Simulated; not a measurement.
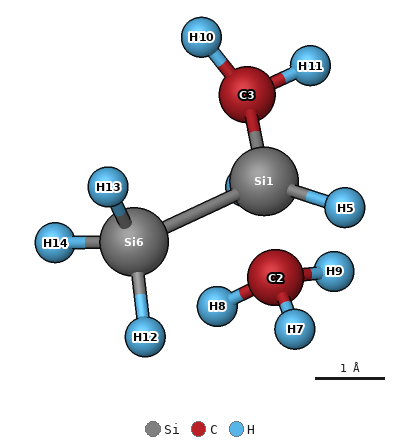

Figure 1. The structure as given in the input (ball-and-stick view, seen at a tilt; atoms are numbered from 1 in the order of the input). Bond lengths as drawn: C–H 1.09 Å, C–Si 1.83 Å, H–Si 1.46 to 1.49 Å and Si–Si 2.30 Å.

# Geometry relaxation, with input and output: C$_{2}$H$_{10}$Si$_{2}$

C$_{2}$H$_{10}$Si$_{2}$, computed with RKS PBE0-D4/def2-SVP.

The input holds or restrains some coordinates. Figures and captions count atoms from 1; the log counts them from 0 in places.

**Output**
```
Functional definition: PBE0
  name "PBE0"
  cite "Adamo & Barone, J. Chem. Phys. 110, 6158 (1999) doi:10.1063/1.478522"
  cite "Perdew, Burke & Ernzerhof, Phys. Rev. Lett. 77, 3865 (1996) doi:10.1103/PhysRevLett.77.3865"
  parent pbe
  parameter a = 0.25
  parameter kappa = 0.804
  parameter beta = 0.06672455060314922
  exchange = (1 - a)*pbe_x(kappa = kappa, mu = beta*pi^2/3) + a*exact_x
  correlation = pbe_c(beta = beta)
1227 factors; integrals over basis functions are off by at most 5.5e-4 eV
mean field evaluation 1: about -17963.5996 eV, gradient 5.8e1 eV
mean field evaluation 2: about -17942.5921 eV, gradient 9.0e1 eV
mean field evaluation 4: about -17972.1828 eV, gradient 4.7e0 eV
mean field evaluation 8: about -17972.2511 eV, gradient 1.2e-1 eV
mean field evaluation 16: about -17972.2512 eV, gradient 4.0e-5 eV
mean field -17972.25116364 eV, -660.4680482345 hartree, gradient 4.0e-5 eV, S^2 0.000000; 0 other end points of the search recorded, 0 dependent functions left out
the calculation of the forces begins
reference -17972.25119400 eV, -660.4680493500 hartree; 25, 25 occupied and 89, 89 virtual orbitals, 1227 factors
relax step   1: F+E_penalty+E_count = -17972.51144343 eV  Δ(F+E_penalty+E_count) = +0.000e0 eV  max|allowed force component| = 8.815e-1 eV/Å  Δτ_max = 0.0000 Å  (26 SCF iters, accepted)
  distance C 1 - H 3 held at 1.391696 Å   reaction = -1.5614e0 eV/Å
  distance Si 0 - C 1 held at 2.365381 Å   reaction = +2.2487e0 eV/Å
  distance C 2 - H 3 held at 1.484337 Å   reaction = +4.7569e-1 eV/Å
these checks for a lower state are left out or cut short: starts, cluster_reference, orbital_swaps, neighbouring_geometries, increment
1227 factors; integrals over basis functions are off by at most 5.7e-4 eV
mean field -17972.49307581 eV, -660.4769383427 hartree, gradient 1.4e-5 eV, S^2 0.000000; 0 other end points of the search recorded, 0 dependent functions left out
the calculation of the forces begins
reference -17972.49310629 eV, -660.4769394629 hartree; 25, 25 occupied and 89, 89 virtual orbitals, 1227 factors
relax step   2: F+E_penalty+E_count = -17972.74887294 eV  Δ(F+E_penalty+E_count) = -2.374e-1 eV  max|allowed force component| = 3.875e-1 eV/Å  Δτ_max = 0.1974 Å  (29 SCF iters, accepted)
  distance C 1 - H 3 held at 1.391696 Å   reaction = -2.2460e0 eV/Å
  distance Si 0 - C 1 held at 2.365381 Å   reaction = +2.0150e0 eV/Å
  distance C 2 - H 3 held at 1.484337 Å   reaction = -1.1304e-1 eV/Å
these checks for a lower state are left out or cut short: starts, cluster_reference, orbital_swaps, neighbouring_geometries, increment
1227 factors; integrals over basis functions are off by at most 5.8e-4 eV
mean field -17972.54401534 eV, -660.4788103357 hartree, gradient 1.8e-5 eV, S^2 0.000000; 0 other end points of the search recorded, 0 dependent functions left out
the calculation of the forces begins
reference -17972.54404577 eV, -660.4788114540 hartree; 25, 25 occupied and 89, 89 virtual orbitals, 1227 factors
relax step   3: F+E_penalty+E_count = -17972.80082470 eV  Δ(F+E_penalty+E_count) = -5.195e-2 eV  max|allowed force component| = 3.384e-1 eV/Å  Δτ_max = 0.1067 Å  (28 SCF iters, accepted)
  distance C 1 - H 3 held at 1.391696 Å   reaction = -2.3296e0 eV/Å
  distance Si 0 - C 1 held at 2.365381 Å   reaction = +2.0823e0 eV/Å
  distance C 2 - H 3 held at 1.484337 Å   reaction = +2.5600e-1 eV/Å
these checks for a lower state are left out or cut short: starts, cluster_reference, orbital_swaps, neighbouring_geometries, increment
1227 factors; integrals over basis functions are off by at most 6.1e-4 eV
mean field evaluation 32: about -17972.5027 eV, gradient 3.8e0 eV
mean field -17972.57045009 eV, -660.4797817951 hartree, gradient 2.7e-5 eV, S^2 0.000000; 0 other end points of the search recorded, 0 dependent functions left out
the calculation of the forces begins
reference -17972.57048069 eV, -660.4797829196 hartree; 25, 25 occupied and 89, 89 virtual orbitals, 1227 factors
relax step   4: F+E_penalty+E_count = -17972.82718585 eV  Δ(F+E_penalty+E_count) = -2.636e-2 eV  max|allowed force component| = 2.425e-1 eV/Å  Δτ_max = 0.0970 Å  (28 SCF iters, accepted)
  distance C 1 - H 3 held at 1.391696 Å   reaction = -2.3663e0 eV/Å
  distance Si 0 - C 1 held at 2.365381 Å   reaction = +2.1095e0 eV/Å
  distance C 2 - H 3 held at 1.484337 Å   reaction = +7.7851e-1 eV/Å
these checks for a lower state are left out or cut short: starts, cluster_reference, orbital_swaps, neighbouring_geometries, increment
1227 factors; integrals over basis functions are off by at most 6.0e-4 eV
mean field -17972.57702790 eV, -660.4800235251 hartree, gradient 1.0e-5 eV, S^2 0.000000; 0 other end points of the search recorded, 0 dependent functions left out
the calculation of the forces begins
reference -17972.57705869 eV, -660.4800246567 hartree; 25, 25 occupied and 89, 89 virtual orbitals, 1227 factors
relax step   5: F+E_penalty+E_count = -17972.83420883 eV  Δ(F+E_penalty+E_count) = -7.023e-3 eV  max|allowed force component| = 2.212e-1 eV/Å  Δτ_max = 0.0959 Å  (28 SCF iters, accepted)
  distance C 1 - H 3 held at 1.391696 Å   reaction = -2.5045e0 eV/Å
  distance Si 0 - C 1 held at 2.365381 Å   reaction = +2.2156e0 eV/Å
  distance C 2 - H 3 held at 1.484337 Å   reaction = +1.1713e0 eV/Å
these checks for a lower state are left out or cut short: starts, cluster_reference, orbital_swaps, neighbouring_geometries, increment
1227 factors; integrals over basis functions are off by at most 6.0e-4 eV
mean field -17972.58299898 eV, -660.4802429582 hartree, gradient 3.3e-5 eV, S^2 0.000000; 0 other end points of the search recorded, 0 dependent functions left out
the calculation of the forces begins
reference -17972.58302974 eV, -660.4802440888 hartree; 25, 25 occupied and 89, 89 virtual orbitals, 1227 factors
relax step   6: F+E_penalty+E_count = -17972.84005364 eV  Δ(F+E_penalty+E_count) = -5.845e-3 eV  max|allowed force component| = 1.251e-1 eV/Å  Δτ_max = 0.0375 Å  (25 SCF iters, accepted)
  distance C 1 - H 3 held at 1.391696 Å   reaction = -2.4927e0 eV/Å
  distance Si 0 - C 1 held at 2.365381 Å   reaction = +2.2431e0 eV/Å
  distance C 2 - H 3 held at 1.484337 Å   reaction = +1.3150e0 eV/Å
these checks for a lower state are left out or cut short: starts, cluster_reference, orbital_swaps, neighbouring_geometries, increment
1227 factors; integrals over basis functions are off by at most 6.0e-4 eV
mean field -17972.58470271 eV, -660.4803055691 hartree, gradient 3.9e-5 eV, S^2 0.000000; 0 other end points of the search recorded, 0 dependent functions left out
the calculation of the forces begins
reference -17972.58473350 eV, -660.4803067006 hartree; 25, 25 occupied and 89, 89 virtual orbitals, 1227 factors
relax step   7: F+E_penalty+E_count = -17972.84167041 eV  Δ(F+E_penalty+E_count) = -1.617e-3 eV  max|allowed force component| = 3.089e-2 eV/Å  Δτ_max = 0.0243 Å  (25 SCF iters, accepted)
  distance C 1 - H 3 held at 1.391696 Å   reaction = -2.5069e0 eV/Å
  distance Si 0 - C 1 held at 2.365381 Å   reaction = +2.2885e0 eV/Å
  distance C 2 - H 3 held at 1.484337 Å   reaction = +1.3757e0 eV/Å
1227 factors; integrals over basis functions are off by at most 6.0e-4 eV
mean field evaluation 64: about -17972.5843 eV, gradient 3.6e-1 eV
```

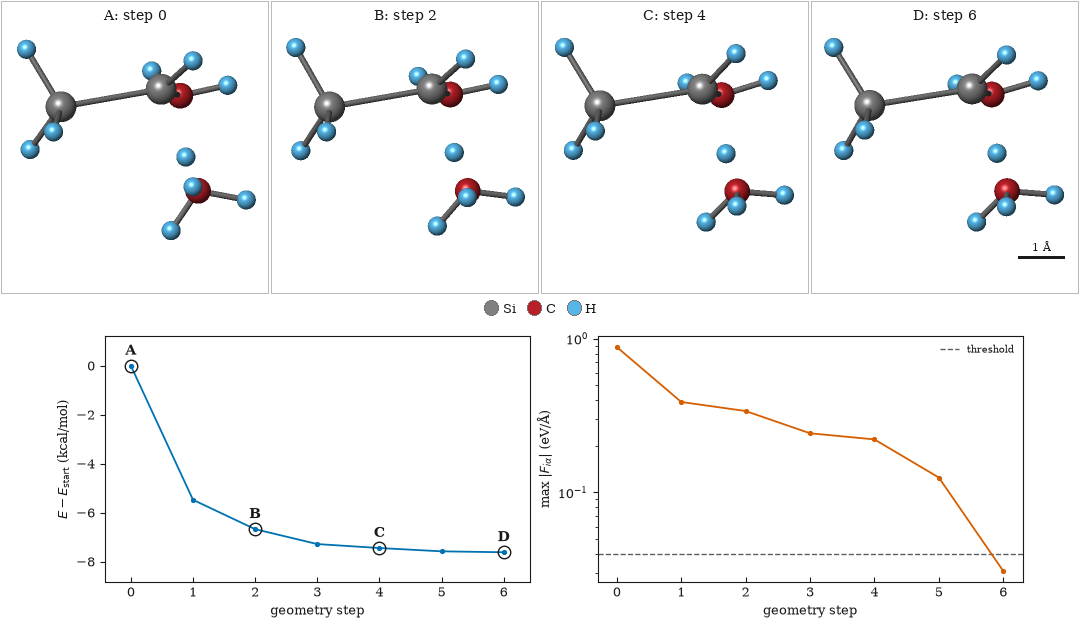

Figure 2. Frames of the restrained relaxation (ball-and-stick view, seen at a tilt) above the curves, on which the letters mark them (the first geometry is step 0 here and step 1 in the log).

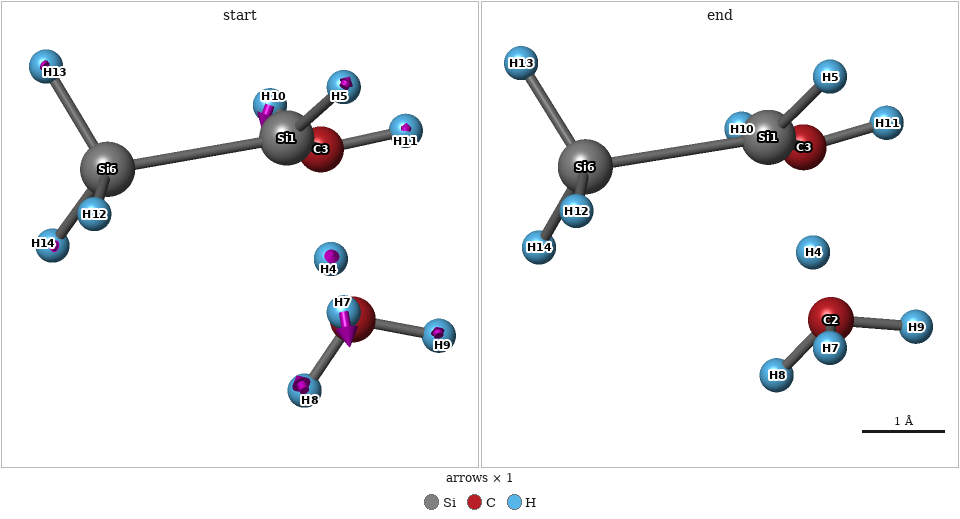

Figure 3. Before (left) and after (right) the restrained relaxation, at one scale (ball-and-stick view, seen at a tilt). The pink arrows give the displacements, at true length. The energy falls by 7.62 kcal/mol in 6 geometry steps. The largest force component left free by the constraints goes from 0.88 to 0.031 eV/Å. The atom that moves furthest after the best rigid fit is H7 (0.45 Å). Largest moves by element: H 0.45 Å, C 0.10 Å, Si 0.04 Å. Among the contacts that change: Si1–Si6 2.303 → 2.335 Å, Si6–H14 1.463 → 1.495 Å, Si6–H13 1.468 → 1.496 Å, Si6–H12 1.469 → 1.494 Å. Among the angles that change: H10–C3–H11 107.1° → 113.9°, C3–Si1–H5 132.7° → 126.8°, H5–Si1–Si6 108.6° → 113.1°. (Atoms are counted from 1 in the order of the input.)

```
mean field -17972.58470271 eV, -660.4803055691 hartree, gradient 3.9e-5 eV, S^2 0.000000; 1 other end points of the search recorded, 0 dependent functions left out
the calculation of the forces begins
reference -17972.58473350 eV, -660.4803067006 hartree; 25, 25 occupied and 89, 89 virtual orbitals, 1227 factors
Total energy: -17972.84170120 eV, -660.4897500894 hartree
Atom 0 at    -0.634021     0.695357    -0.164988 Å, force     2.185226    -0.242680     0.649948 eV/Å
Atom 1 at     1.616753     0.441463     0.516614 Å, force    -1.132479     0.691091     1.581547 eV/Å
Atom 2 at     0.047646     0.334969    -1.818083 Å, force     0.912433    -0.170260     1.016557 eV/Å
Atom 3 at     1.035569     0.181602    -0.720930 Å, force    -1.950120    -0.295066    -3.252177 eV/Å
Atom 4 at    -1.092202     2.029084     0.347893 Å, force    -0.009135     0.015075     0.000651 eV/Å
Atom 5 at    -1.576797    -1.103776     0.986746 Å, force    -0.011284    -0.017716     0.008256 eV/Å
Atom 6 at     1.681997     0.688753     1.592974 Å, force     0.001008    -0.005456     0.000787 eV/Å
Atom 7 at     1.961979    -0.600972     0.410178 Å, force     0.015380     0.001050     0.004510 eV/Å
Atom 8 at     2.283992     1.136660    -0.017853 Å, force    -0.007097    -0.000271    -0.011734 eV/Å
Atom 9 at    -0.372915    -0.489716    -2.405964 Å, force    -0.000522     0.015356     0.002752 eV/Å
Atom 10 at     0.368725     1.193628    -2.421728 Å, force    -0.001723     0.001476    -0.004652 eV/Å
Atom 11 at    -1.461917    -0.889354     2.461084 Å, force    -0.004049     0.000496     0.003098 eV/Å
Atom 12 at    -3.020510    -1.272332     0.630759 Å, force    -0.001226     0.002862    -0.002088 eV/Å
Atom 13 at    -0.838298    -2.345365     0.603198 Å, force     0.003589     0.004043     0.002546 eV/Å
Dipole moment:    -0.085573     0.047548     0.146814 e Å
```

**Trajectory as extended XYZ (Å, eV, eV/Å), 7 frames, from step=1 to step=7**
```
14
Properties=species:S:1:pos:R:3:forces:R:3 step=1 energy=-17972.51144
Si   -0.6299    0.6634   -0.1889    2.7740  -0.4596  -0.2503
C     1.6438    0.4219    0.4169   -1.1675   0.4896   0.7934
C     0.0616    0.2810   -1.8408    0.0757  -0.1373   0.1651
H     1.1217    0.0685   -0.8238   -1.6441  -0.1556  -1.3544
H    -1.0333    1.9351    0.4651   -0.1173   0.3826   0.0967
Si   -1.5385   -1.0904    0.9958   -0.0238  -0.2183   0.1181
H     1.2949    0.7740    1.3851    0.0752   0.2818   0.8815
H     2.1325   -0.5303    0.6155   -0.0439  -0.5266  -0.0322
H     2.3800    1.1497    0.0845    0.1490   0.4122  -0.3151
H    -0.5626   -0.2864   -2.5347   -0.1574  -0.3762  -0.1368
H     0.4469    1.1436   -2.3874    0.2060   0.4417   0.0174
H    -1.4366   -0.9387    2.4530    0.0938   0.2757   0.5010
H    -2.9669   -1.2168    0.6817   -0.5696   0.0487  -0.1949
H    -0.9136   -2.3746    0.6779    0.3501  -0.4587  -0.2895
14
Properties=species:S:1:pos:R:3:forces:R:3 step=2 energy=-17972.74887
Si   -0.6169    0.6493   -0.2061    1.8592  -0.2353   0.2684
C     1.6410    0.4339    0.4649   -1.1042   0.7764   1.6137
C     0.0536    0.2803   -1.8613   -0.2076   0.1112   0.2390
H     0.9975    0.1164   -0.7276   -0.7333  -0.4413  -1.8223
H    -1.0368    1.9435    0.4310    0.0038   0.1140   0.0063
Si   -1.5455   -1.1277    0.9937    0.0352   0.0903  -0.0293
H     1.4468    0.7998    1.5084    0.1491  -0.1525  -0.3875
H     2.0878   -0.5681    0.5778   -0.1395  -0.0011  -0.1490
H     2.3637    1.1431    0.0280   -0.1358  -0.0620  -0.1376
H    -0.5488   -0.3345   -2.5571    0.2167  -0.0733   0.2785
H     0.4441    1.1628   -2.3929    0.0925   0.0209   0.1217
H    -1.4175   -0.8854    2.4596    0.0230   0.0161   0.0568
H    -2.9936   -1.2115    0.6526   -0.1217  -0.0376  -0.0236
H    -0.8753   -2.4019    0.6289    0.0625  -0.1260  -0.0353
14
Properties=species:S:1:pos:R:3:forces:R:3 step=3 energy=-17972.80082
Si   -0.6257    0.6801   -0.1946    1.8893  -0.3072   0.5935
C     1.6265    0.4441    0.4886   -1.0388   0.7082   1.5219
C     0.0381    0.2968   -1.8388    0.1988  -0.0138   0.2187
H     0.9902    0.1395   -0.7110   -1.1365  -0.4164  -2.2202
H    -1.0349    1.9922    0.4265   -0.0216  -0.0199  -0.0676
Si   -1.5441   -1.1300    0.9738   -0.0385   0.1226   0.0215
H     1.5202    0.7976    1.5445    0.1121  -0.1373  -0.3384
H     2.0229   -0.5875    0.5331   -0.0837   0.1352  -0.0625
H     2.3352    1.1285   -0.0106   -0.1035  -0.0949  -0.0128
H    -0.4941   -0.4107   -2.5062    0.1960   0.1662   0.3034
H     0.4351    1.1667   -2.3877    0.0116  -0.0887   0.0459
H    -1.4043   -0.8810    2.4419   -0.0119  -0.0441  -0.0039
H    -2.9996   -1.2290    0.6374    0.0018  -0.0340   0.0173
H    -0.8654   -2.4071    0.6030    0.0247   0.0240  -0.0167
14
Properties=species:S:1:pos:R:3:forces:R:3 step=4 energy=-17972.82719
Si   -0.6310    0.6834   -0.1875    1.8905  -0.1198   0.8530
C     1.6186    0.4462    0.5040   -1.0142   0.6304   1.4496
C     0.0410    0.3248   -1.8287    0.5818  -0.2945   0.4457
H     0.9980    0.1542   -0.7070   -1.5163  -0.3732  -2.7203
H    -1.0752    2.0031    0.3941    0.0120  -0.0485  -0.0787
Si   -1.5651   -1.1151    0.9836   -0.0282  -0.0237  -0.0242
H     1.6105    0.7710    1.5682    0.0565  -0.0889  -0.2138
H     1.9860   -0.5982    0.4761   -0.0561   0.1687   0.0207
H     2.2980    1.1200   -0.0480   -0.0577  -0.0591   0.0634
H    -0.4243   -0.4486   -2.4687    0.1403   0.2425   0.2117
H     0.4474    1.1817   -2.3872   -0.0593  -0.0684   0.0142
H    -1.4286   -0.8975    2.4585    0.0087  -0.0029  -0.0490
H    -3.0223   -1.2539    0.6545    0.0679  -0.0011   0.0044
H    -0.8529   -2.3710    0.5881   -0.0259   0.0383   0.0232
14
Properties=species:S:1:pos:R:3:forces:R:3 step=5 energy=-17972.83421
Si   -0.6238    0.6974   -0.1722    1.9346  -0.2144   0.8733
C     1.6224    0.4425    0.5240   -1.1334   0.6921   1.5086
C     0.0571    0.3278   -1.8125    0.8212  -0.1361   0.6861
H     1.0311    0.1634   -0.7045   -1.8125  -0.2590  -3.2271
H    -1.1179    2.0279    0.3293    0.0542  -0.0381   0.0039
Si   -1.5661   -1.1060    0.9791   -0.0170   0.0196   0.0220
H     1.6741    0.7066    1.5998    0.0220  -0.0552  -0.1044
H     1.9569   -0.6069    0.4241    0.0181   0.0941   0.0601
H     2.2915    1.1271   -0.0238   -0.0153  -0.0283   0.0391
H    -0.3906   -0.4777   -2.4125    0.0611   0.0613   0.0662
H     0.3620    1.2007   -2.4125    0.0575  -0.1372   0.0720
H    -1.4359   -0.8908    2.4527   -0.0089  -0.0140   0.0001
H    -3.0169   -1.2556    0.6383    0.0218  -0.0051  -0.0008
H    -0.8439   -2.3565    0.5908   -0.0033   0.0203   0.0010
14
Properties=species:S:1:pos:R:3:forces:R:3 step=6 energy=-17972.84005
Si   -0.6327    0.6970   -0.1679    2.0995  -0.2455   0.7188
C     1.6160    0.4407    0.5195   -1.0944   0.7145   1.5366
C     0.0466    0.3257   -1.8153    0.9838  -0.0059   0.8711
H     1.0342    0.1779   -0.7171   -1.9412  -0.3910  -3.1938
H    -1.1060    2.0322    0.3366    0.0253  -0.0265   0.0043
Si   -1.5737   -1.1038    0.9862   -0.0039   0.0119  -0.0010
H     1.6741    0.6755    1.6002    0.0043  -0.0023  -0.0449
H     1.9828   -0.5947    0.3999   -0.0382   0.0449   0.0084
H     2.2703    1.1525   -0.0094    0.0174  -0.0012   0.0227
H    -0.3882   -0.4854   -2.4113    0.0181  -0.0076   0.0121
H     0.3897    1.1826   -2.4163   -0.0600  -0.0896   0.0581
H    -1.4442   -0.8923    2.4598   -0.0114  -0.0016   0.0044
H    -3.0213   -1.2578    0.6396   -0.0035  -0.0061   0.0046
H    -0.8474   -2.3502    0.5954    0.0043   0.0062  -0.0015
14
Properties=species:S:1:pos:R:3:forces:R:3 step=7 energy=-17972.84167
Si   -0.6340    0.6954   -0.1650    2.1852  -0.2427   0.6499
C     1.6168    0.4415    0.5166   -1.1325   0.6911   1.5815
C     0.0476    0.3350   -1.8181    0.9124  -0.1703   1.0166
H     1.0356    0.1816   -0.7209   -1.9501  -0.2951  -3.2522
H    -1.0922    2.0291    0.3479   -0.0091   0.0151   0.0007
Si   -1.5768   -1.1038    0.9867   -0.0113  -0.0177   0.0083
H     1.6820    0.6888    1.5930    0.0010  -0.0055   0.0008
H     1.9620   -0.6010    0.4102    0.0154   0.0010   0.0045
H     2.2840    1.1367   -0.0179   -0.0071  -0.0003  -0.0117
H    -0.3729   -0.4897   -2.4060   -0.0005   0.0154   0.0028
H     0.3687    1.1936   -2.4217   -0.0017   0.0015  -0.0047
H    -1.4619   -0.8894    2.4611   -0.0040   0.0005   0.0031
H    -3.0205   -1.2723    0.6308   -0.0012   0.0029  -0.0021
H    -0.8383   -2.3454    0.6032    0.0036   0.0040   0.0025
```

This output came from the following input.

**Input**
```yaml
crystal:
  periodic: [false, false, false]
  atoms:
    - {symbol: Si, position_ang: [-0.629900, 0.663400, -0.188900]}
    - {symbol: C, position_ang: [1.643800, 0.421900, 0.416900]}
    - {symbol: C, position_ang: [0.061600, 0.281000, -1.840800]}
    - {symbol: H, position_ang: [1.121700, 0.068500, -0.823800]}
    - {symbol: H, position_ang: [-1.033300, 1.935100, 0.465100]}
    - {symbol: Si, position_ang: [-1.538500, -1.090400, 0.995800]}
    - {symbol: H, position_ang: [1.294900, 0.774000, 1.385100]}
    - {symbol: H, position_ang: [2.132500, -0.530300, 0.615500]}
    - {symbol: H, position_ang: [2.380000, 1.149700, 0.084500]}
    - {symbol: H, position_ang: [-0.562600, -0.286400, -2.534700]}
    - {symbol: H, position_ang: [0.446900, 1.143600, -2.387400]}
    - {symbol: H, position_ang: [-1.436600, -0.938700, 2.453000]}
    - {symbol: H, position_ang: [-2.966900, -1.216800, 0.681700]}
    - {symbol: H, position_ang: [-0.913600, -2.374600, 0.677900]}
basis:
  gaussian: {orbitals: def2-SVP}
hamiltonian: {xc: pbe0, dispersion: d4}
relax: {f_tol: 0.04, max_steps: 150, escape_saddle: false, constraints: [{distance: [1, 3]}, {distance: [0, 1]}, {distance: [2, 3]}]}
```

Launched with:
```bash
dft run in.yaml --threads 8 --pin off --events-out ev --progress --plain --max-ram 19148MiB
```

**Results in brief**

- outcome: converged under the restraints of the input
- total energy: −17972.8417 eV
- mean-field energy: −17972.5847 eV
- dispersion energy: −0.2570 eV
- SCF solution under orbital rotations: stable
- largest force (length of the vector) at the end, held atoms and coordinates included: 3.804 eV/Å
- dipole moment: 0.85 D
- hardware: 8 threads of Arm Neoverse V2, 23 GiB of memory available, shared host
- wall time: 7 s (CPU time 44 s)
- peak memory: 0.27 GiB
